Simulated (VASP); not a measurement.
# CrPbO3 with r2SCAN: from relaxation to properties

Aim: relax CrPbO3 with r2SCAN, compute its properties on that cell and hold them against experiment. The steps: magnetic order: ferromagnetic, magnetic order: antiferromagnetic, q = (0, 0, 1/2), magnetic order: antiferromagnetic, q = (1/2, 1/2, 1/2), magnetic order: antiferromagnetic, q = (1/2, 1/2, 0), the orders side by side, full relaxation (r2SCAN), second relaxation, single point with fields (r2SCAN), bands along the symmetry lines (r2SCAN), total and projected DOS (r2SCAN) and electric field gradients (r2SCAN). Left out of this account: 1 further run (core levels: core levels are not valid at this level). The start is a computed cell from the Materials Project.

Program: VASP 6.6.1. Level of theory: r2SCAN, spin-polarised from a ferromagnetic start (one magnetic atom a cell); plane waves and PAW (Cr_pv, Pb_d, O), in the first sound run; inputs show where later runs differ. Results are calculated unless marked as measured.

**Measured values to reproduce.**

“Unraveling structural, electronic, and magnetic ambiguities in Pb1-deltaCrO3 with an insulating charge-transfer band structure” (2024, arxiv:2410.11649) reports for PbCrO3, cubic perovskite, by XRD Rietveld refinement (high-pressure synthesised, recovered to ambient): lattice constant a (a of stoichiometric PbCrO3) 4.0112 ± 0.0002 Å at 300 K; moment of Cr (ordered Cr moment from earlier neutron diffraction) 2.2 μB [literature value quoted from earlier neutron diffraction; measurement temperature not …].

## 1. The starting structure

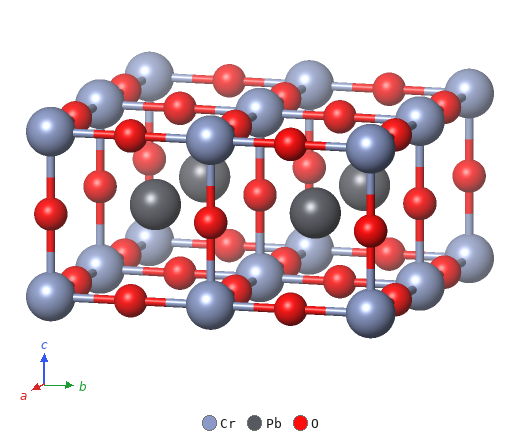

Start, viewed slightly off an axis; chromium light blue, lead dark grey, oxygen red. 2×2×1 cells are drawn. Some periodic images of atoms are drawn too.

## 2. Magnetic order: ferromagnetic

The properties of a magnet depend on its order, so a few collinear patterns are compared first on the cell as listed, beginning with all moments parallel. r2SCAN adds the kinetic-energy density, costs more than a GGA and is run with LASPH.

File INCAR:

```
SYSTEM = CrPbO3
PREC = Accurate
ENCUT = 520
EDIFF = 1E-06
NELM = 100
ISMEAR = 0
SIGMA = 0.05
LREAL = .FALSE.
ALGO = Normal
METAGGA = R2SCAN
LASPH = .TRUE.
NBANDS = 32
ISPIN = 2
MAGMOM = 3 0 0 0 0
LMAXMIX = 4
LORBIT = 11
LWAVE = .FALSE.
LCHARG = .FALSE.
KPAR = 8
ISIF = 2
```

File POSCAR:

```
CrPbO3
1.0
    3.9170570000      0.0000000000      0.0000000000
    0.0000000000      3.9170570000      0.0000000000
    0.0000000000      0.0000000000      3.9170570000
Cr Pb O
1 1 3
Direct
    0.0000000000      0.0000000000      0.0000000000
    0.5000000000      0.5000000000      0.5000000000
    0.0000000000      0.0000000000      0.5000000000
    0.0000000000      0.5000000000      0.0000000000
    0.5000000000      0.0000000000      0.0000000000
```

File KPOINTS:

```
Automatic mesh
0
Gamma
6 6 6
0 0 0
```

PAW data sets: Cr_pv, Pb_d and O (PBE family, release 64).

Started as:

```console
$ mpirun -np 8 vasp_std
```

Log:

```text
[banner, memory and clock lines left out]
running    8 mpi-ranks, on    1 nodes
 distrk:  each k-point on    1 cores,    8 groups
 distr:  one band on    1 cores,    1 groups

 POSCAR found type information on POSCAR CrPbO
 POSCAR found :  3 types and       5 ions
|                                                                             |
|           W    W    AA    RRRRR   N    N  II  N    N   GGGG   !!!           |
|           W    W   A  A   R    R  NN   N  II  NN   N  G    G  !!!           |
|           W    W  A    A  R    R  N N  N  II  N N  N  G       !!!           |
|           W WW W  AAAAAA  RRRRR   N  N N  II  N  N N  G  GGG   !            |
|           WW  WW  A    A  R   R   N   NN  II  N   NN  G    G                |
|           W    W  A    A  R    R  N    N  II  N    N   GGGG   !!!           |
|                                                                             |
|     For optimal performance we recommend to set                             |
|       NCORE = 2 up to number-of-cores-per-socket                            |
|     NCORE specifies how many cores store one orbital (NPAR=cpu/NCORE).      |
|     This setting can greatly improve the performance of VASP for DFT.       |
|     The default, NCORE=1 might be grossly inefficient on modern             |
|     multi-core architectures or massively parallel machines. Do your        |
|     Unfortunately you need to use the default for GW and RPA                |
|     calculations (for HF NCORE is supported but not extensively tested      |
|     yet).                                                                   |
|                                                                             |

|                                                                             |
|               ----> ADVICE to this user running VASP <----                  |
|                                                                             |
|     You enforced a specific xc type in the INCAR file but a different       |
|     [... a line on the potential file left out ...]
|     I HOPE YOU KNOW WHAT YOU ARE DOING!                                     |
|                                                                             |

 LDA part: xc-table for (None), standard interpolation
 POSCAR, INCAR and KPOINTS ok, starting setup
 FFT: planning ... GRIDC
 FFT: planning ... GRID_SOFT
 FFT: planning ... GRID
 WAVECAR not read
 entering main loop
       N       E                     dE             d eps       ncg     rms          rms(c)
DAV:   1     0.476790166214E+03    0.47679E+03   -0.22897E+04  2568   0.166E+03
DAV:   2    -0.627113816050E+02   -0.53950E+03   -0.49668E+03  2816   0.481E+02
DAV:   3    -0.118544191974E+03   -0.55833E+02   -0.54282E+02  3072   0.169E+02
DAV:   4    -0.120467588656E+03   -0.19234E+01   -0.19153E+01  3056   0.325E+01
DAV:   5    -0.120533541870E+03   -0.65953E-01   -0.65933E-01  3384   0.640E+00    0.296E+01
DAV:   6    -0.105326922363E+03    0.15207E+02   -0.79968E+01  3056   0.731E+01    0.742E+02
DAV:   7    -0.106389375681E+03   -0.10625E+01   -0.51832E+00  2832   0.149E+01    0.729E+02
DAV:   8    -0.106203791311E+03    0.18558E+00   -0.81454E-02  3416   0.225E+00    0.731E+02
DAV:   9    -0.998420877256E+02    0.63617E+01   -0.81682E+01  2888   0.598E+01    0.951E+01
DAV:  10    -0.991220674049E+02    0.72002E+00   -0.34251E+00  2912   0.128E+01    0.136E+02
DAV:  11    -0.983841228020E+02    0.73794E+00   -0.16747E+00  2848   0.101E+01    0.180E+02
DAV:  12    -0.980635056512E+02    0.32062E+00   -0.11182E+00  2984   0.720E+00    0.200E+02
DAV:  13    -0.967950926763E+02    0.12684E+01   -0.88694E-01  2920   0.720E+00    0.193E+02
DAV:  14    -0.968096546975E+02   -0.14562E-01   -0.24221E-01  3152   0.322E+00    0.139E+02
DAV:  15    -0.972395212561E+02   -0.42987E+00   -0.18918E-01  3136   0.392E+00    0.112E+02
DAV:  16    -0.974698492694E+02   -0.23033E+00   -0.43432E-02  2952   0.181E+00    0.997E+01
DAV:  17    -0.977886018900E+02   -0.31875E+00   -0.20717E-01  3128   0.370E+00    0.743E+01
DAV:  18    -0.979173133836E+02   -0.12871E+00   -0.18974E-01  3104   0.322E+00    0.531E+01
DAV:  19    -0.979507876276E+02   -0.33474E-01   -0.52710E-02  3440   0.153E+00    0.476E+01
DAV:  20    -0.979519125336E+02   -0.11249E-02   -0.53584E-03  3024   0.450E-01    0.438E+01
DAV:  21    -0.979273458332E+02    0.24567E-01   -0.91773E-03  3296   0.714E-01    0.267E+01
DAV:  22    -0.979147357623E+02    0.12610E-01   -0.44498E-03  2992   0.452E-01    0.121E+01
DAV:  23    -0.979120242593E+02    0.27115E-02   -0.52258E-03  2880   0.547E-01    0.212E+00
DAV:  24    -0.979121161279E+02   -0.91869E-04   -0.51038E-04  2840   0.168E-01    0.154E+00
DAV:  25    -0.979120530745E+02    0.63053E-04   -0.54263E-05  3280   0.554E-02    0.484E-01
DAV:  26    -0.979120258078E+02    0.27267E-04   -0.32291E-05  3056   0.498E-02    0.174E-01
DAV:  27    -0.979120303276E+02   -0.45197E-05   -0.58377E-06  2808   0.217E-02    0.212E-01
DAV:  28    -0.979120411742E+02   -0.10847E-04   -0.90831E-07  2048   0.795E-03    0.594E-02
DAV:  29    -0.979120450091E+02   -0.38350E-05   -0.26399E-07  1520   0.454E-03    0.168E-02
DAV:  30    -0.979120443427E+02    0.66647E-06   -0.60551E-08  1528   0.247E-03
   1 F= -.97912044E+02 E0= -.97909820E+02  d E =-.444875E-02  mag=     2.0000
```

The job ended after 1.8 min (8 MPI ranks of Intel Xeon Platinum 8259CL at 2.50GHz (Skylake/Cascade Lake), shared host; peak memory 2 GiB; 12 min of CPU time).

Lines that name or quote the potential files are left out of all logs, and their timing lines are given in words.

From OUTCAR (step 2):

```text
ion  position               nearest neighbor table
   1  0.000  0.000  0.000-   3 1.96   4 1.96   5 1.96   3 1.96   4 1.96   5 1.96   2 3.39   2 3.39
                             2 3.39   2 3.39   2 3.39   2 3.39   2 3.39   2 3.39
   2  0.500  0.500  0.500-   3 2.77   4 2.77   5 2.77   4 2.77   5 2.77   3 2.77   5 2.77   5 2.77
                             3 2.77   4 2.77   4 2.77   3 2.77   1 3.39   1 3.39   1 3.39   1 3.39
   3  0.000  0.000  0.500-   1 1.96   1 1.96   2 2.77   2 2.77   2 2.77   2 2.77
   4  0.000  0.500  0.000-   1 1.96   1 1.96   2 2.77   2 2.77   2 2.77   2 2.77
   5  0.500  0.000  0.000-   1 1.96   1 1.96   2 2.77   2 2.77   2 2.77   2 2.77

  LATTYP: Found a simple cubic cell.
 ALAT       =     3.9170570000

 Subroutine GETGRP returns: Found 48 space group operations
 (whereof 48 operations were pure point group operations)

The static configuration has the point symmetry O_h .

 Found     20 irreducible k-points:

   k-points           NKPTS =     20   k-points in BZ     NKDIM =     20   number of bands    NBANDS=     32

   dimension x,y,z NGX =    30 NGY =   30 NGZ =   30
   dimension x,y,z NGXF=    60 NGYF=   60 NGZF=   60

   ENCUT  =  520.0 eV  38.22 Ry    6.18 a.u.   7.28  7.28  7.28*2*pi/ulx,y,z

   NELECT =      44.0000    total number of electrons

 k-points in reciprocal lattice and weights: Automatic mesh
   0.00000000  0.00000000  0.00000000       0.005
   0.16666667  0.00000000  0.00000000       0.028
   0.33333333  0.00000000  0.00000000       0.028
   0.50000000  0.00000000  0.00000000       0.014
   0.16666667  0.16666667  0.00000000       0.056
   0.33333333  0.16666667  0.00000000       0.111
   0.50000000  0.16666667  0.00000000       0.056
   0.33333333  0.33333333  0.00000000       0.056
   0.50000000  0.33333333  0.00000000       0.056
[...]
0.50000000  0.50000000  0.33333333       0.028
   0.50000000  0.50000000  0.50000000       0.005

 average (electrostatic) potential at core
       1 -75.7743       2 -96.2009       3 -71.8499       4 -71.8499       5 -71.8499

 E-fermi :   6.2304

 spin component 1
 k-point     1 :       0.0000    0.0000    0.0000
  band No.  band energies     occupation
    ...
     20       4.3296      1.00000
     21       4.3298      1.00000
     22       4.7320      1.00000
     23       4.7320      1.00000
     24       4.7320      1.00000
     25       6.6314      0.00000
     26       7.1793      0.00000
     27       7.1797      0.00000
     28      14.2060      0.00000
     29      14.2060      0.00000
    ...

 k-point     2 :       0.1667    0.0000    0.0000
  band No.  band energies     occupation
    ...
     20       4.3804      1.00000
     21       4.6332      1.00000
     22       4.6332      1.00000
     23       5.3130      1.00000
     24       5.3131      1.00000
     25       6.6342      0.00000
     26       7.1795      0.00000
     27       8.0577      0.00000
     28      12.6118      0.00000
     29      13.8628      0.00000
    ...

 k-point     3 :       0.3333    0.0000    0.0000
  band No.  band energies     occupation
    ...
     20       4.7475      1.00000
     21       4.7476      1.00000
     22       5.1534      1.00000
     23       5.9849      1.00000
     24       5.9850      1.00000
     25       6.6348      0.00000
     26       7.1797      0.00000
     27       9.0647      0.00000
     28      10.5142      0.00000
     29      13.2339      0.00000
    ...

 k-point     4 :       0.5000    0.0000    0.0000
  band No.  band energies     occupation
    ...
     18       4.1103      1.00000
     19       4.3290      1.00000
     20       4.8078      1.00000
     21       4.8078      1.00000
     22       5.9599      1.00000
     23       6.2426      0.36582
     24       6.2427      0.36421
     25       6.6349      0.00000
     26       7.1797      0.00000
     27       9.0208      0.00000
    ...

 k-point     5 :       0.1667    0.1667    0.0000
  band No.  band energies     occupation
    ...
     20       4.5027      1.00000
     21       4.7211      1.00000
     22       5.3355      1.00000
     23       5.3495      1.00000
     24       5.6190      1.00000
     25       6.6396      0.00000
     26       7.6166      0.00000
     27       8.5053      0.00000
     28      12.1718      0.00000
     29      12.9861      0.00000
    ...

 k-point     6 :       0.3333    0.1667    0.0000
  band No.  band energies     occupation
    ...
     19       3.8449      1.00000
     20       4.4926      1.00000
     21       5.1155      1.00000
     22       5.4089      1.00000
     23       6.0148      1.00000
     24       6.2870      0.05472
     25       6.6409      0.00000
     26       7.7145      0.00000
     27       9.4774      0.00000
     28      10.7043      0.00000
    ...

  Total       -3.2651807     -3.2651807     -3.2651807      0.0000000     -0.0000000     -0.0000000
  in kB      -87.0438564    -87.0438564    -87.0438564      0.0000000     -0.0000000     -0.0000000
  external PRESSURE =     -87.0438564 kB  Pullay stress =       0.0000000 kB

  energy-cutoff  :      520.00
  volume of cell :       60.10
      direct lattice vectors                 reciprocal lattice vectors
     3.917057000  0.000000000  0.000000000     0.255293706  0.000000000  0.000000000
     0.000000000  3.917057000  0.000000000     0.000000000  0.255293706  0.000000000
     0.000000000  0.000000000  3.917057000     0.000000000  0.000000000  0.255293706

 POSITION                                       TOTAL-FORCE (eV/Angst)
 -----------------------------------------------------------------------------------
      0.00000      0.00000      0.00000         0.000000      0.000000      0.000000
      1.95853      1.95853      1.95853         0.000000      0.000000      0.000000
      0.00000      0.00000      1.95853         0.000000      0.000000      0.000000
      0.00000      1.95853      0.00000         0.000000      0.000000      0.000000
      1.95853      0.00000      0.00000         0.000000      0.000000      0.000000
 -----------------------------------------------------------------------------------
    total drift:                                0.000000     -0.000000      0.000000

  FREE ENERGIE OF THE ION-ELECTRON SYSTEM (eV)
  ---------------------------------------------------
  free  energy   TOTEN  =       -97.9120443427 eV

  energy  without entropy=      -97.9075955969  energy(sigma->0) =      -97.90981997

 total charge
# of ion       s       p       d       tot
------------------------------------------
    1        0.503   6.376   3.904  10.782
    2        1.506   0.333   9.860  11.698
    3        1.574   3.439   0.000   5.013
    4        1.574   3.439   0.000   5.013
    5        1.574   3.439   0.000   5.013
--------------------------------------------------
tot          6.730  17.025  13.763  37.518

 magnetization (x)
# of ion       s       p       d       tot
------------------------------------------
    1        0.057   0.016   2.175   2.248
    2       -0.043   0.015  -0.001  -0.030
    3       -0.002  -0.078   0.000  -0.080
    4       -0.002  -0.078   0.000  -0.080
    5       -0.002  -0.078   0.000  -0.080
--------------------------------------------------
tot          0.009  -0.204   2.174   1.979

[... 6 further parts left out ...]
```

The k-mesh is coarse for a metal. The PAW data sets were made with PBE, which is usual practice but a small mismatch for other functionals. At this level the cell is under a tension of 8.7 GPa, so at these settings it is away from equilibrium. Oxides and halides of Cr are often magnetic insulators, and a metal at this level, without U or exact exchange, may be an artefact.

Numbers from this step:

```yaml
electronic_steps: 30
electrons: 44
bands: 32
irreducible_k_points: 20
symmetry_operations: 48
free_energy_toten: -97.9120 eV
energy_at_zero_smearing: -97.9098 eV
fermi_energy: 6.230 eV
pressure: -8.704 GPa
moment_of_the_cell_from_the_last_line_of_the_log: 2 μB
metallic: yes
```

Spin moment in the PAW sphere by atom:

| atom | spin moment in the PAW sphere (μB) |
| --- | --- |
| Cr1 | 2.25 |
| Pb2 | -0.03 |
| O3 | -0.08 |
| O4 | -0.08 |
| O5 | -0.08 |

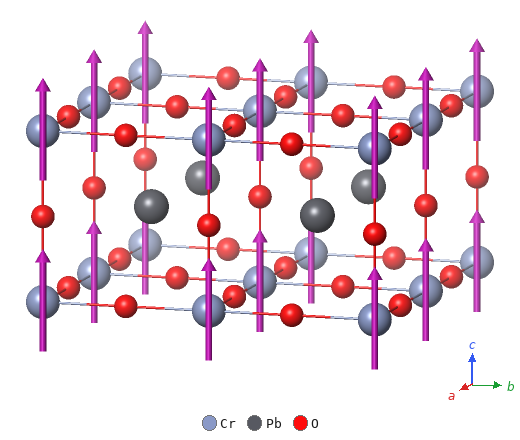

Spin moment in the PAW sphere as arrows, the longest 2.25 μB. Up and down stand for the sign. Arrows give size and sign along the axis of quantisation, drawn up and down the page. 2×2×1 cells are drawn. Some periodic images of atoms are drawn too.

The run ends ferromagnetic with a largest moment of 2.25 μB, and the mesh shows no gap.

[end of part 1 of 7]

[Lines on the potential files, build, host, timing and source positions are cut from VASP's logs without a mark.]

[Logs are printed without paths, hosts, clocks, repeated set-up lines and the standing remarks that a program may print on its own settings, such as how far it seeks lower states.]

[Hosts, paths, dates, database ids (printed as entryN), source tags and the programs' standing remarks are cut or masked in the printed files.]

[A measured line is paired with the nearest computed mode of its activity, which favours agreement.]

[In band tables of VASP the shares of atoms and orbitals are scaled to a sum of 1 inside the atoms' spheres.]
